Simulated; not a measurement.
# SiF+ (singlet): one geometry, many settings

What do other methods and options give for SiF+ (singlet) at this geometry, and how long do they take?

Method: the settings change from run to run; program: unnamed code, Gaussian basis.

19 further runs of the same task are left out: 6 for a known fault of the program, 7 that didn't finish, 6 set aside as unsound or not needed.

## 1. The system

The geometry is a PBE0/def2-TZVP stationary point (not a proven minimum) of the parent state, kept for this charge and spin.

2 atoms, charge 1, spin multiplicity 1.

Atoms are counted from 1 here; the program's logs count them from 0.

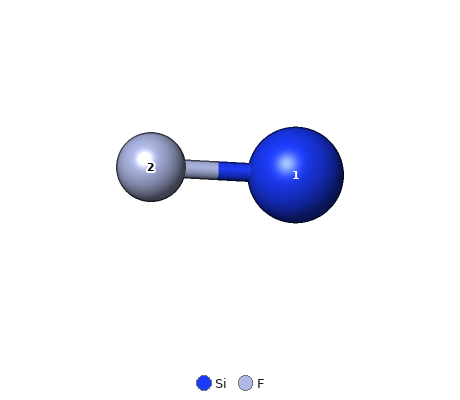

The structure; silicon blue, fluorine light blue; atoms are numbered from 1 in the order of the file.

Coordinates:

```xyz
2
FSi
Si    0.00000    0.00000    0.00000
F     0.00000    0.00000    1.55480
```

## 2. CCSD/pcseg-2

File in.yaml:

```yaml
crystal:
  periodic: [false, false, false]
  atoms:
    - {symbol: Si, position_ang: [0.000000, 0.000000, 0.000000]}
    - {symbol: F, position_ang: [0.000000, 0.000000, 1.554800]}
basis:
  gaussian: {orbitals: pcseg-2}
total_charge: 1
magnetization: {spin_polarized: false}
hamiltonian: {xc: {name: PBE0}, pseudopotentials: {relativity: none}}
correlation: {method: ccsd, electrons: outside_noble_gas}
```

Launch:

```bash
$ dft run in.yaml --threads 1 --pin off --events-out ev --progress --plain --max-ram 2393MiB
```

What it wrote:

```text
Functional definition: PBE0
  name "PBE0"
  cite "Adamo & Barone, J. Chem. Phys. 110, 6158 (1999) doi:10.1063/1.478522"
  cite "Perdew, Burke & Ernzerhof, Phys. Rev. Lett. 77, 3865 (1996) doi:10.1103/PhysRevLett.77.3865"
  parent pbe
  parameter a = 0.25
  parameter kappa = 0.804
  parameter beta = 0.06672455060314922
  exchange = (1 - a)*pbe_x(kappa = kappa, mu = beta*pi^2/3) + a*exact_x
  correlation = pbe_c(beta = beta)
403 factors; integrals over basis functions are off by at most 1.6e-3 eV
mean field evaluation 1: about -10567.3898 eV, gradient 9.9e1 eV
mean field evaluation 2: about -10567.3841 eV, gradient 9.9e1 eV
mean field evaluation 4: about -10580.7558 eV, gradient 1.9e1 eV
mean field evaluation 8: about -10581.7653 eV, gradient 8.3e-1 eV
mean field evaluation 16: about -10581.7662 eV, gradient 7.0e-6 eV
mean field evaluation 32: about -10457.0513 eV, gradient 8.4e1 eV
mean field -10581.76617310 eV, -388.8727342827 hartree, gradient 7.0e-6 eV, S^2 0.000000; 0 other end points of the search recorded, 0 dependent functions left out
6 core orbitals not correlated: weight in the atoms' cores, before any rotation towards them, 1.000 or more for the frozen orbitals, at most 0.000 for the correlated occupied ones
reference -10561.87838093 eV, -388.1418714008 hartree; 5, 5 occupied and 53, 53 virtual orbitals, 403 factors
second order -8.86856417 eV of doubles, -0.22756591 eV of singles
cycle   1  -8.58610161 eV  change    5.0e-1 eV  update   1.1e-1
cycle   2  -8.89383198 eV  change   -3.1e-1 eV  update   5.1e-2
cycle   3  -9.00184775 eV  change   -1.1e-1 eV  update   1.4e-2
cycle   4  -8.99280912 eV  change    9.0e-3 eV  update   3.0e-3
cycle   5  -8.99178656 eV  change    1.0e-3 eV  update   8.9e-4
cycle   6  -8.99238391 eV  change   -6.0e-4 eV  update   2.8e-4
cycle   7  -8.99230174 eV  change    8.2e-5 eV  update   8.6e-5
cycle   8  -8.99231259 eV  change   -1.1e-5 eV  update   2.5e-5
cycle   9  -8.99233149 eV  change   -1.9e-5 eV  update   9.3e-6
cycle  10  -8.99233275 eV  change   -1.3e-6 eV  update   2.7e-6
Total energy: -10570.87071368 eV, -388.4723335343 hartree
```

Run time: 2.5 s. Hardware: 1 thread of Intel Xeon at 2.50GHz, shared host.

From the report: correlation -8.9923 eV; T1 0.009; largest double amplitude 0.10. The orbitals are Kohn-Sham ones, so correlation energy and T1 don't compare with those on Hartree-Fock orbitals.

## 3. CCSD on UHF/6-31++G**

File in.yaml:

```yaml
crystal:
  periodic: [false, false, false]
  atoms:
    - {symbol: Si, position_ang: [0.000000, 0.000000, 0.000000]}
    - {symbol: F, position_ang: [0.000000, 0.000000, 1.554800]}
basis:
  gaussian: {orbitals: "6-31++G**", fitting: {mean_field: def2-universal-jkfit}}
total_charge: 1
magnetization: {spin_polarized: true, initial_magnetization: 0}
correlation: {method: ccsd, electrons: outside_noble_gas}
accuracy: high
output: {forces: true}
```

The command is unchanged.

What it wrote:

```text
Functional definition: HF
  name "HF"
  cite "Fock, Z. Phys. 61, 126 (1930) doi:10.1007/BF01340294"
  parent pbe
  exchange = exact_x
  correlation = 0
205 factors; integrals over basis functions are off by at most 3.9e-2 eV
mean field evaluation 1: about -10552.2863 eV, gradient 4.9e1 eV
mean field evaluation 2: about -10554.8650 eV, gradient 4.3e1 eV
mean field evaluation 4: about -10560.5118 eV, gradient 4.5e-1 eV
mean field evaluation 8: about -10552.2863 eV, gradient 4.9e1 eV
mean field evaluation 16: about -10560.5128 eV, gradient 1.8e-1 eV
mean field evaluation 32: about -10552.7916 eV, gradient 3.8e-3 eV
mean field -10560.51487776 eV, -388.0917635837 hartree, gradient 9.9e-9 eV, S^2 0.000000; 2 other end points of the search recorded, 0 dependent functions left out
6 core orbitals not correlated: weight in the atoms' cores, before any rotation towards them, 1.000 or more for the frozen orbitals, at most 0.000 for the correlated occupied ones
reference -10560.51487776 eV, -388.0917635837 hartree; 5, 5 occupied and 31, 31 virtual orbitals, 205 factors
second order -6.43437078 eV of doubles, -0.00000000 eV of singles
cycle   1  -6.42970875 eV  change    4.7e-3 eV  update   9.7e-2
cycle   2  -6.68413577 eV  change   -2.5e-1 eV  update   3.4e-2
cycle   3  -6.77038195 eV  change   -8.6e-2 eV  update   1.9e-2
cycle   4  -6.76884662 eV  change    1.5e-3 eV  update   3.1e-3
cycle   5  -6.76730074 eV  change    1.5e-3 eV  update   1.4e-3
cycle   6  -6.76759297 eV  change   -2.9e-4 eV  update   4.3e-4
cycle   7  -6.76744117 eV  change    1.5e-4 eV  update   1.3e-4
cycle   8  -6.76739754 eV  change    4.4e-5 eV  update   3.9e-5
cycle   9  -6.76741509 eV  change   -1.8e-5 eV  update   1.2e-5
cycle  10  -6.76741530 eV  change   -2.1e-7 eV  update   2.8e-6
cycle  11  -6.76741549 eV  change   -1.9e-7 eV  update   7.6e-7
cycle  12  -6.76741578 eV  change   -2.9e-7 eV  update   2.2e-7
cycle  13  -6.76741572 eV  change    5.7e-8 eV  update   6.9e-8
cycle  14  -6.76741573 eV  change   -9.1e-9 eV  update   2.6e-8
cycle  15  -6.76741534 eV  change    3.9e-7 eV  update   6.3e-8
cycle  16  -6.76741530 eV  change    4.2e-8 eV  update   2.5e-8
cycle  17  -6.76741527 eV  change    2.9e-8 eV  update   8.4e-9
cycle  18  -6.76741527 eV  change    4.3e-9 eV  update   2.9e-9
cycle  19  -6.76741527 eV  change  -3.1e-10 eV  update   1.0e-9
cycle  20  -6.76741527 eV  change  -8.0e-10 eV  update  2.9e-10
the calculation of the forces begins
mean field evaluation 64: about -10560.5149 eV, gradient 9.9e-9 eV
Total energy: -10567.28229303 eV, -388.3404615078 hartree
Atom 0 at     0.000000     0.000000     0.000000 Å, force     0.000000     0.000000    -0.351102 eV/Å
Atom 1 at     0.000000     0.000000     1.554800 Å, force    -0.000000    -0.000000     0.351102 eV/Å
Dipole moment:     0.000000     0.000000    -0.756582 e Å
```

Run time: 4.1 s. Hardware: 1 thread of Intel Xeon at 2.50GHz, shared host.

From the report: ⟨S²⟩ of the determinant 0.000 (pure singlet: 0.00); correlation -6.7674 eV; T1 0.021; largest double amplitude 0.11.

## 4. CASSCF(2,5)/6-31++G**

File in.yaml:

```yaml
crystal:
  periodic: [false, false, false]
  atoms:
    - {symbol: Si, position_ang: [0.000000, 0.000000, 0.000000]}
    - {symbol: F, position_ang: [0.000000, 0.000000, 1.554800]}
basis:
  gaussian: {orbitals: "6-31++G**"}
total_charge: 1
correlation: {active_space: {window: {electrons: 2, orbitals: 5}}}
```

Same command.

What it wrote:

```text
Functional definition: HF
  name "HF"
  cite "Fock, Z. Phys. 61, 126 (1930) doi:10.1007/BF01340294"
  parent pbe
  exchange = exact_x
  correlation = 0
341 factors; integrals over basis functions are off by at most 9.4e-4 eV
mean field evaluation 1: about -10552.2775 eV, gradient 7.0e1 eV
mean field evaluation 2: about -10552.2858 eV, gradient 7.0e1 eV
mean field evaluation 4: about -10560.4748 eV, gradient 3.1e0 eV
mean field evaluation 8: about -10560.5157 eV, gradient 1.8e-1 eV
mean field -10560.51586085 eV, -388.0917997114 hartree, gradient 4.0e-6 eV, S^2 0.000000; 0 other end points of the search recorded, 0 dependent functions left out
reference -10560.51586085 eV, -388.0917997114 hartree; 11, 11 occupied and 31, 31 virtual orbitals, 341 factors
state -10561.62158345 eV, -388.1324342675 hartree
Total energy: -10561.62158345 eV, -388.1324342675 hartree
```

Run time: 1.4 s. Hardware: 1 thread of Intel Xeon at 2.50GHz, shared host.

From the report: 25 determinants; active occupations 1.90, 0.04, 0.04, 0.01, 0.00.

## 5. BCCD(T) on UHF/aug-cc-pVDZ

File in.yaml:

```yaml
crystal:
  periodic: [false, false, false]
  atoms:
    - {symbol: Si, position_ang: [0.000000, 0.000000, 0.000000]}
    - {symbol: F, position_ang: [0.000000, 0.000000, 1.554800]}
basis:
  gaussian: {orbitals: aug-cc-pVDZ}
total_charge: 1
magnetization: {spin_polarized: true, initial_magnetization: 0}
correlation: {method: bccd_t, electrons: outside_noble_gas}
scf: {lower_state_search: off}
```

Launched as before.

What it wrote:

```text
Functional definition: HF
  name "HF"
  cite "Fock, Z. Phys. 61, 126 (1930) doi:10.1007/BF01340294"
  parent pbe
  exchange = exact_x
  correlation = 0
these checks for a lower state are left out or cut short: stability, starts, cluster_reference, orbital_swaps, neighbouring_geometries, increment
489 factors; integrals over basis functions are off by at most 9.9e-4 eV
mean field evaluation 1: about -10552.8187 eV, gradient 4.9e1 eV
mean field evaluation 2: about -10552.8461 eV, gradient 4.9e1 eV
mean field evaluation 4: about -10561.0465 eV, gradient 2.2e0 eV
mean field evaluation 8: about -10561.1077 eV, gradient 1.5e-1 eV
mean field -10561.10790326 eV, -388.1135568689 hartree, gradient 4.9e-7 eV, S^2 0.000000; 0 other end points of the search recorded, 0 dependent functions left out
6 core orbitals not correlated: weight in the atoms' cores, before any rotation towards them, 1.000 or more for the frozen orbitals, at most 0.000 for the correlated occupied ones
reference -10561.10790326 eV, -388.1135568689 hartree; 5, 5 occupied and 39, 39 virtual orbitals, 489 factors
second order -7.21916556 eV of doubles, -0.00000000 eV of singles
cycle   1  -7.20862008 eV  change    1.1e-2 eV  update   9.4e-2
cycle   2  -7.45886061 eV  change   -2.5e-1 eV  update   4.0e-2
cycle   3  -7.54643203 eV  change   -8.8e-2 eV  update   2.0e-2
cycle   4  -7.53710712 eV  change    9.3e-3 eV  update   3.7e-3
cycle   5  -7.53517305 eV  change    1.9e-3 eV  update   1.3e-3
cycle   6  -7.53530835 eV  change   -1.4e-4 eV  update   4.0e-4
cycle   7  -7.53505613 eV  change    2.5e-4 eV  update   1.8e-4
cycle   8  -7.53493598 eV  change    1.2e-4 eV  update   4.7e-5
cycle   9  -7.53493429 eV  change    1.7e-6 eV  update   1.7e-5
cycle  10  -7.53493459 eV  change   -3.0e-7 eV  update   3.7e-6
perturbative correction -0.24335129 eV, -0.0089429949 hartree
Total energy: -10568.88618914 eV, -388.3994036027 hartree
Checks for a lower state left out: stability, starts, cluster_reference, orbital_swaps, neighbouring_geometries, increment
```

It took 3.9 s on 1 thread of Intel Xeon at 2.50GHz, shared host.

From the report: ⟨S²⟩ of the determinant 0.000 (pure singlet: 0.00); correlation -7.7783 eV; largest double amplitude 0.11.

## 6. BCCD(T)/x2c-TZVPPall

File in.yaml:

```yaml
crystal:
  periodic: [false, false, false]
  atoms:
    - {symbol: Si, position_ang: [0.000000, 0.000000, 0.000000]}
    - {symbol: F, position_ang: [0.000000, 0.000000, 1.554800]}
basis:
  gaussian: {orbitals: x2c-TZVPPall}
total_charge: 1
magnetization: {spin_polarized: false}
hamiltonian: {xc: {name: r2SCAN}}
correlation: {method: bccd_t, electrons: outside_noble_gas}
accuracy: high
output: {forces: true}
```

Same command.

What it wrote:

```text
Functional definition: r2SCAN
  name "r2SCAN"
  cite "Furness, Kaplan, Ning, Perdew & Sun, J. Phys. Chem. Lett. 11, 8208 (2020) doi:10.1021/acs.jpclett.0c02405"
  cite "Furness, Kaplan, Ning, Perdew & Sun, J. Phys. Chem. Lett. 11, 9248 (2020) doi:10.1021/acs.jpclett.0c03077"
  parent r2scan
  parameter k0 = 0.174
  parameter k1 = 0.065
  parameter a1 = 4.9479
  exchange = r2scan_x(k0 = k0, k1 = k1, a1 = a1)
  correlation = r2scan_c
984 factors; integrals over basis functions are off by at most 3.5e-9 eV
mean field evaluation 1: about -10588.7881 eV, gradient 1.1e2 eV
mean field evaluation 2: about -10588.7803 eV, gradient 1.1e2 eV
mean field evaluation 4: about -10602.4922 eV, gradient 2.7e1 eV
mean field evaluation 8: about -10604.5904 eV, gradient 2.3e-1 eV
mean field evaluation 16: about -10604.5893 eV, gradient 1.2e-5 eV
mean field evaluation 32: about -10475.5766 eV, gradient 8.5e1 eV
mean field -10604.58926328 eV, -389.7114673768 hartree, gradient 6.5e-8 eV, S^2 0.000000; 0 other end points of the search recorded, 0 dependent functions left out
6 core orbitals not correlated: weight in the atoms' cores, before any rotation towards them, 1.000 or more for the frozen orbitals, at most 0.000 for the correlated occupied ones
reference -10580.73318914 eV, -388.8347728224 hartree; 5, 5 occupied and 62, 62 virtual orbitals, 984 factors
second order -9.16809081 eV of doubles, -0.29403779 eV of singles
cycle   1  -8.87235181 eV  change    5.7e-1 eV  update   1.1e-1
cycle   2  -9.18293554 eV  change   -3.1e-1 eV  update   6.2e-2
cycle   3  -9.30854690 eV  change   -1.3e-1 eV  update   1.5e-2
cycle   4  -9.30367491 eV  change    4.9e-3 eV  update   4.4e-3
cycle   5  -9.30278771 eV  change    8.9e-4 eV  update   1.3e-3
cycle   6  -9.30319482 eV  change   -4.1e-4 eV  update   3.5e-4
cycle   7  -9.30311854 eV  change    7.6e-5 eV  update   1.3e-4
cycle   8  -9.30311260 eV  change    5.9e-6 eV  update   4.6e-5
cycle   9  -9.30313714 eV  change   -2.5e-5 eV  update   1.6e-5
cycle  10  -9.30313714 eV  change    8.3e-9 eV  update   3.7e-6
cycle  11  -9.30313817 eV  change   -1.0e-6 eV  update   1.2e-6
cycle  12  -9.30313943 eV  change   -1.3e-6 eV  update   3.7e-7
cycle  13  -9.30313905 eV  change    3.8e-7 eV  update   1.7e-7
cycle  14  -9.30313907 eV  change   -1.4e-8 eV  update   4.5e-8
cycle  15  -9.30313814 eV  change    9.2e-7 eV  update   1.5e-7
cycle  16  -9.30313813 eV  change    1.1e-8 eV  update   6.5e-8
cycle  17  -9.30313807 eV  change    6.5e-8 eV  update   2.1e-8
cycle  18  -9.30313805 eV  change    2.1e-8 eV  update   5.1e-9
cycle  19  -9.30313805 eV  change    1.0e-9 eV  update   1.4e-9
cycle  20  -9.30313805 eV  change   5.0e-11 eV  update  3.9e-10
perturbative correction -0.32443008 eV, -0.0119225855 hartree
the calculation of the forces begins
Total energy: -10590.36075727 eV, -389.1885794252 hartree
Relativity: scalar
Atom 0 at     0.000000     0.000000     0.000000 Å, force    -0.000000    -0.000000     0.738352 eV/Å
Atom 1 at     0.000000     0.000000     1.554800 Å, force     0.000000     0.000000    -0.738352 eV/Å
Dipole moment:     0.000000     0.000000    -0.719218 e Å
```

Wall time 37 s (1 thread of Intel Xeon at 2.50GHz, shared host); peak memory 0.47 GiB.

From the report: correlation -9.6276 eV; largest double amplitude 0.11.

## 7. All runs side by side

```csv
level,correlated,functions,energy (eV),time
CCSD/pcseg-2 (on PBE0 orbitals),outside noble gas,64,-10570.8707,2.5 s
CCSD on UHF/6-31++G**,outside noble gas,42,-10567.2823,4.1 s
"CASSCF(2,5)/6-31++G**",,42,-10561.6216,1.4 s
BCCD(T) on UHF/aug-cc-pVDZ,outside noble gas,50,-10568.8862,3.9 s
BCCD(T)/x2c-TZVPPall (on r2SCAN orbitals),outside noble gas,73,-10590.3608,37 s
```

## 8. Summary of results

| quantity | value |
| --- | --- |
| runs | 5 |
| quickest | CASSCF(2,5)/6-31++G**, 1.4 s |
| slowest | BCCD(T)/x2c-TZVPPall (on r2SCAN orbitals), 37 s |

Total energies in different bases, with other cores or another treatment of relativity can't be set against each other. BCCD(T)/x2c-TZVPPall (on r2SCAN orbitals) took 27 times as long as CASSCF(2,5)/6-31++G**; the jobs differ in more than the method.
